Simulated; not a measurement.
**Run report: Mo, single-point calculation**

- system: Mo (Im-3m, 1 atom in the cell)
- method: DFT, PBEsol, plane waves, PAW, no spin polarisation

The structure derives from an entry of the Crystallography Open Database. Figures and captions count atoms from 1; the log counts them from 0 in places.

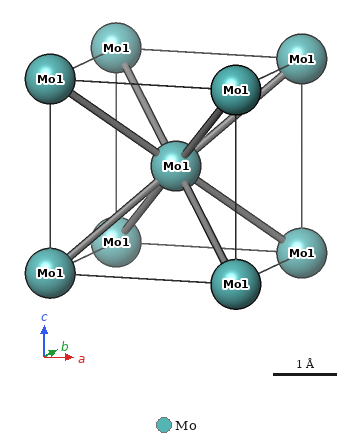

Figure 1. The input geometry (ball-and-stick view of the cell 2 times as large as that of the calculation, set on its symmetry axes, seen slightly off an axis; atoms are numbered from 1 in the order of the input). Near neighbours in the crystal (not all of them lie inside the picture): Mo has 8 Mo at 2.71 Å.

Input file:
```yaml
crystal:
  lattice:
    - [-1.56454714413, 1.56454714413, 1.56454714413]
    - [1.56454714413, -1.56454714413, 1.56454714413]
    - [1.56454714413, 1.56454714413, -1.56454714413]
  atoms:
    - { symbol: Mo, position: [0.0, 0.0, 0.0] }
kpoints:
  mp_grid: { grid: [16, 16, 16] }
scf:
  occupations: { method: fermi_dirac, width: 0.08 }
  algorithm: density_mixing
hamiltonian:
  xc: pbesol
  pseudopotentials: { kind: paw }
output:
  forces: true
  stress: true
  eigenvalues: true
  eigenstates:
    nscf_kmesh: { grid: [24, 24, 24] }
    de_dk: true
    e_range: [-14, 14]
  optics:
    e_range: [0, 25]
    de: 0.2
    sigma: 0.25
    bands: { spectra_wanted_up_to: 25 }
    nscf_kmesh: { grid: [24, 24, 24] }
    drude_damping: 0.1
checkpoint:
  write: ck
  write_wavefunctions: false
basis:
  xc_grid: 1
```

Machine: 1 thread of Arm Neoverse V1, 24 GiB of memory available, shared host.

Run as:
```bash
dft run input.yaml --threads 1 --pin off --max-ram 3072MiB --backend cpu --events-out ev --progress --plain --runs-dir out
```

What the program printed:
```
Engine: dft, aarch64-unknown-linux-gnu
Pseudopotentials: kind: paw
Pseudopotential: Mo, paw, valence charge 14, recommended cutoff 420 eV (normal), Mo.paw
Functional definition: PBEsol
  exchange = pbesol_x
  correlation = pbesol_c
Crystal: 1 atoms, lattice volume = 15.319 Å³
Basis set: ecut = 420 eV, 321 PW (Γ)
Bands: 11, of which v1, the nominal top of the filled ones, is band 7 counted from 1 (6 counted from 0)
Symmetry: 48 space group operations
Space group: Im-3m (ITA 229), of the structure as read, at distance tolerance 2.5e-5 Å
k-points: 145 of 4096
Non-local potential: Mo, projectors of the file, l = 0: 3, l = 1: 2, l = 2: 2, l = 3: 1
PAW form: soft (Blöchl's): semilocal exchange-correlation on the pseudo side does not see the compensation charge
PAW frozen core: Mo, regenerated for the run's functional, and the local potential with it (the file was generated under x = pbe(κ = 0.804, μ = 0.2195149727645171), c = pbe(β = 0.06672455060314922))
PAW one-centre angular grid: Mo, 590 points (default); XC on 64 Gauss nodes
Initial density: superposition of atomic densities (neutral atoms: chi_scale 0, normalization atom), corrected by the library's trained network
Initial wavefunctions: pseudopotential atomic-orbital guess
Functional: x = pbesol(κ = 0.804, μ = 0.12345679012345678), c = pbesol(β = 0.046)
SCF iter   1: F=—  HF=-4897.481386 eV  |F-HF|=—  |Δ(HF+E_count)|=         —  Δρ=5.57e-3  dr2=3.26e-3  ethr=1.77e-3  ⟨swp⟩=5.0  Hψ=9360  notcnv=0
preconditioner: auto → none  [metal: Δε(μ)=0.037 eV  Ē_g=8.521 eV  σ=0.080 eV  W_gap=0.11  n_scr=0 (ndim 8)  ℏωp=23.2 eV  f_vac=0.000  D(μ)=0.54/eV (n_scr^D=0)]
SCF iter   2: F=—  HF=-4897.480307 eV  |F-HF|=—  |Δ(HF+E_count)|=   1.08e-3  Δρ=2.06e-3  dr2=1.63e-4  ethr=2.33e-5  ⟨swp⟩=2.5  Hψ=3543  notcnv=0
SCF iter   3: F=—  HF=-4897.480299 eV  |F-HF|=—  |Δ(HF+E_count)|=   8.25e-6  Δρ=8.59e-4  dr2=2.68e-5  ethr=1.17e-6  ⟨swp⟩=1.0  Hψ=1616  notcnv=0
SCF iter   4: F=—  HF=-4897.480301 eV  |F-HF|=—  |Δ(HF+E_count)|=   2.04e-6  Δρ=4.18e-5  dr2=8.68e-8  ethr=1.92e-7  ⟨swp⟩=1.5  Hψ=2103  notcnv=0
SCF iter   5: F=—  HF=-4897.480302 eV  |F-HF|=—  |Δ(HF+E_count)|=   4.27e-7  Δρ=4.44e-6  dr2=1.95e-9  ethr=6.20e-10  ⟨swp⟩=2.2  Hψ=2121  notcnv=0
SCF iter   6: F=—  HF=-4897.480302 eV  |F-HF|=—  |Δ(HF+E_count)|=  3.83e-10  Δρ=6.84e-7  dr2=3.30e-11  ethr=1.39e-11  ⟨swp⟩=2.4  Hψ=2309  notcnv=0
SCF iter   7: F=-4897.480302 eV  HF=-4897.480302 eV  |F-HF|=0.00e0  |Δ(HF+E_count)|=  1.82e-12  Δρ=3.70e-8  dr2=1.06e-13  ethr=1.00e-12  ⟨swp⟩=5.1  Hψ=5753  notcnv=0
SCF 1 converged in 7 iterations: F = -4897.480302 eV  dr2 = 1.06e-13
  greatest PAW one-centre occupation: 0.999 electrons in one spin orbital (limit 2), on the Mo atom at site 0 (counted from 0), in its partial waves of l = 0
```

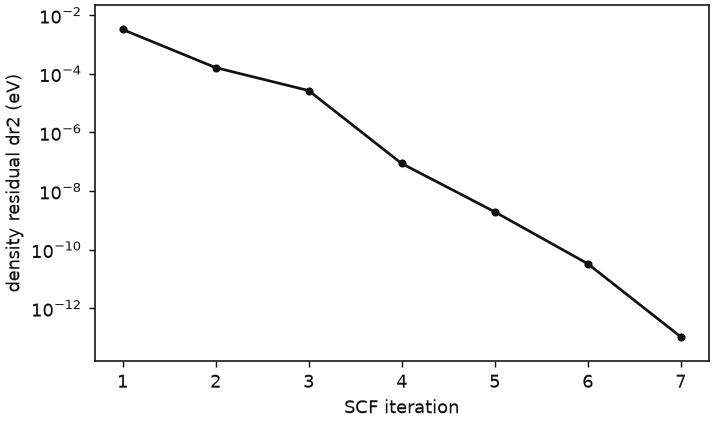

Figure 2. Convergence of the self-consistent field: density residual dr2 against the SCF iteration. The residual falls at every step.

```
NSCF: frozen V_eff on 413 k-points
Optics k sum: 0 of 413 k-points
Optics k sum: 21 of 413 k-points
Optics k sum: 42 of 413 k-points
Optics k sum: 62 of 413 k-points
Optics k sum: 83 of 413 k-points
Optics k sum: 104 of 413 k-points
Optics k sum: 124 of 413 k-points
Optics k sum: 145 of 413 k-points
Optics k sum: 166 of 413 k-points
Optics k sum: 186 of 413 k-points
Optics k sum: 207 of 413 k-points
Optics k sum: 228 of 413 k-points
Optics k sum: 248 of 413 k-points
Optics k sum: 269 of 413 k-points
Optics k sum: 290 of 413 k-points
Optics k sum: 310 of 413 k-points
Optics k sum: 331 of 413 k-points
Optics k sum: 352 of 413 k-points
Optics k sum: 372 of 413 k-points
Optics k sum: 393 of 413 k-points
Optics k sum: 413 of 413 k-points
Optics k sum: 0 of 413 k-points
Optics k sum: 21 of 413 k-points
Optics k sum: 42 of 413 k-points
Optics k sum: 62 of 413 k-points
Optics k sum: 83 of 413 k-points
Optics k sum: 104 of 413 k-points
Optics k sum: 124 of 413 k-points
Optics k sum: 145 of 413 k-points
Optics k sum: 166 of 413 k-points
Optics k sum: 186 of 413 k-points
Optics k sum: 207 of 413 k-points
Optics k sum: 228 of 413 k-points
Optics k sum: 248 of 413 k-points
Optics k sum: 269 of 413 k-points
Optics k sum: 290 of 413 k-points
Optics k sum: 310 of 413 k-points
Optics k sum: 331 of 413 k-points
Optics k sum: 352 of 413 k-points
Optics k sum: 372 of 413 k-points
Optics k sum: 393 of 413 k-points
Optics k sum: 413 of 413 k-points
NSCF: frozen V_eff on 413 k-points
output.optics: what the bands over the 22 summed would add to eps1, eps2 and the energy-loss function is held between a lower and an upper bound (5 Lanczos steps). eps1, eps2 and their loss function (loss_summed_bands) are given on every row as the summed bands alone make them. Along an axis, on a row where the two bounds hold the loss function to about 1 % of the greater of itself and 0.5 % of |1/eps|, its cell (loss_completed) is given, with the completed eps1 and eps2 that it is formed of (a cell that is left empty reads nan in the table and null in the record). The two bounds hold it so along every axis on all 125 rows up to 25.000 eV. The run works to bound the rows up to 25.000 eV and no higher ones: a peak of the loss function over that energy may be left empty with no warning. To have the run work for it, set output.optics.bands.spectra_wanted_up_to to a higher energy. perfect_screening_sum, loss_f_sum_n_eff and, beside carriers, perfect_screening_limit are those of loss_summed_bands: over the bounded function the two sums would run over rows that are not all bounded, and lack what the bands left out lay past the top of the energy grid. Bounded is said of the bands left out alone, which are those that the basis at basis.ecutwfc holds: it says nothing of that cutoff, of the k-point mesh, of what the sum inside its cells errs by (eps2_relative_error), of the factors of all_electron_strengths, nor of how far the SCF is converged. The bands left out are taken at the k-points, and what their mean over the points' cells stands off that by is in neither bound: the run's estimate of it, which the test of a row counts in, is 0.04 % of |eps| at the most among the values given; where the mean stood off by over 0.5 % the points' spread read 0.1 to 3 times that
SCF converged after 7 iterations
Free energy (F): -4897.480302 eV
Harris-Foulkes:  -4897.480302 eV  (|F-HF|=0.00e0)
Internal energy: -4897.468617 eV  (E = F + TS)
E sigma→0 (E₀):  -4897.474459 eV
Entropy (-TS):   -0.011685 eV (-11.685 meV/atom)
Fermi energy:    21.467098 eV
--- Per-component energies (eV) ---
  E_band       = -49.542232
  E_kinetic    = 441.673675
  E_local      = -770.565755  (includes V_loc(G=0)·N_el)
  E_nonlocal   = 144.586449
  E_hartree    = 254.432176
  E_xc         = -182.727922
  E_vxc        = -228.901664  (∫ρ·V_xc dr)
  E_paw        = -3143.847734  (= ΣΔE_a)
  E_vpaw       = -145.199338  (= ΣTr[D̂ρ^β])
  E_aug_tail   = 0.000041  (compensation charges beyond the density's cutoff)
  E_ewald      = -1641.228845
  E_core_change = 0.209299  (= ΣΔE_core)
  E_smearing   = -0.011685  (= −TS)
  E_closure    = 0.000000  (closes the sum)
  Σ components = -4897.480302   (vs F -4897.480302, Δ=0.00e0)
--- Forces (eV/Å), atoms counted from 1 ---
  atom   1  Mo    -0.00000000     0.00000000     0.00000000
  max |Σ_I F_I| component: 3.08e-32 eV/Å
--- Stress (GPa, compression-positive) ---
        0.008505      -0.000000       0.000000
        0.000000       0.008505      -0.000000
       -0.000000      -0.000000       0.008505
  P = ⅓ Tr σ = 0.0085 GPa (0.085 kbar)
--- Band table (eV; the first three rows and the last of 145) ---
  k-point 0: bands = ["-39.7234", "-12.9551", "-12.9551", "-12.9551", "14.1324", "20.0698", "20.0698", "20.0698", "23.1550", "23.1550", "36.1625"]
  k-point 1: bands = ["-39.7126", "-13.0167", "-12.9740", "-12.9556", "14.3097", "19.9686", "20.0530", "20.2372", "23.0049", "23.1576", "36.2965"]
  k-point 2: bands = ["-39.6819", "-13.1898", "-13.0274", "-12.9570", "14.8071", "19.6934", "19.9754", "20.7309", "22.7047", "23.1738", "36.5975"]
  k-point 144: bands = ["-39.2323", "-13.9871", "-13.9871", "-13.9871", "15.8516", "15.8516", "25.5977", "25.5977", "25.5977", "30.6360", "30.6360"]
--- Fermi surface from the table of eigenstates, both spin states counted (twice the sheets' area in a run without spin) ---
  How far the three rows differ hints at the mesh's error and does not bound it.
  reading                E - E_F (eV)   area (Å⁻²)  resistivity times mean free path along x, y, z (Ω·m²), under one mean free path over the surface
  by tetrahedra                0.0276       51.108  5.9818e-16  5.9818e-16  5.9818e-16
  by the states' slopes        0.0244       52.373  5.8372e-16  5.8372e-16  5.8372e-16
  on every second point        0.0284       46.642  6.5545e-16  6.5545e-16  6.5545e-16
```

Key numbers:

- outcome: converged
- space group (tolerance 0.01 Å): Im-3m (229)
- electrons treated: 14
- free energy: −4897.4803 eV
- Fermi energy: 21.467 eV
- pressure: 0.01 GPa
- largest force (length of the vector): under 0.001 eV/Å
- wall time: 33 s
- peak memory: 0.81 GiB

Notes:

Settings chosen away from the usual ones: basis.xc_grid = 1, scf.algorithm = "density_mixing". The program warns: the optical spectrum is taken on partly filled bands.
